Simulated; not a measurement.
# Phonons of RbH, coloured by their Grüneisen parameters

RbH (space group Fm3̄m, No. 225), with a = 5.786 Å. Phonons computed with LDA by linear response on a 4 × 4 × 4 mesh of wavevectors (a plane-wave cutoff of 420 eV and 8 × 8 × 8 k-points).

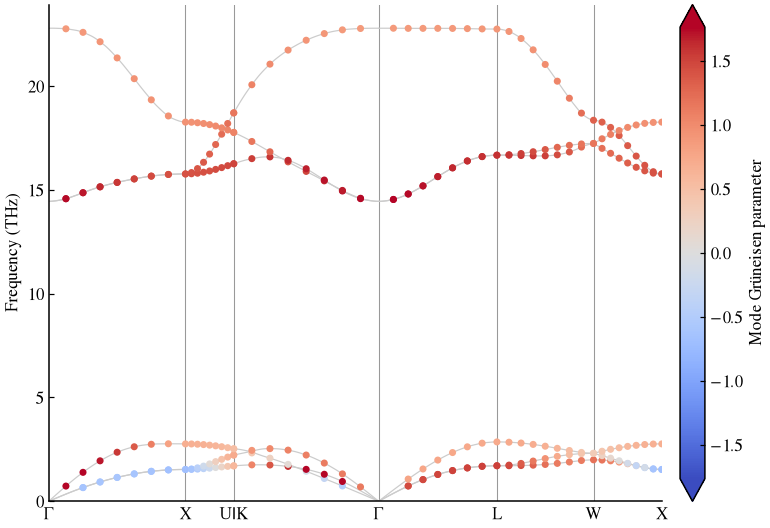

The Grüneisen parameter of a mode, −d ln ω / d ln V, tells how its frequency responds to a change of volume; here it comes from phonons at 98.5 and 101.5 % of the volume. Apart from Γ itself it runs on this path from −0.68 (at X, 1.53 THz) to 1.94 (between Γ and K, about 25 % of the way from Γ, 0.95 THz). 11 % of the points are negative: these modes stiffen as the crystal expands, and where they dominate, at low temperature, they can make it contract on heating.

The run (DFPT phonons, LDA, RbH, 2 atoms, k-mesh 8×8×8, cutoff 420 eV, q-mesh 4×4×4) took 2.2 min on 2 threads of Arm Neoverse V2, shared host.
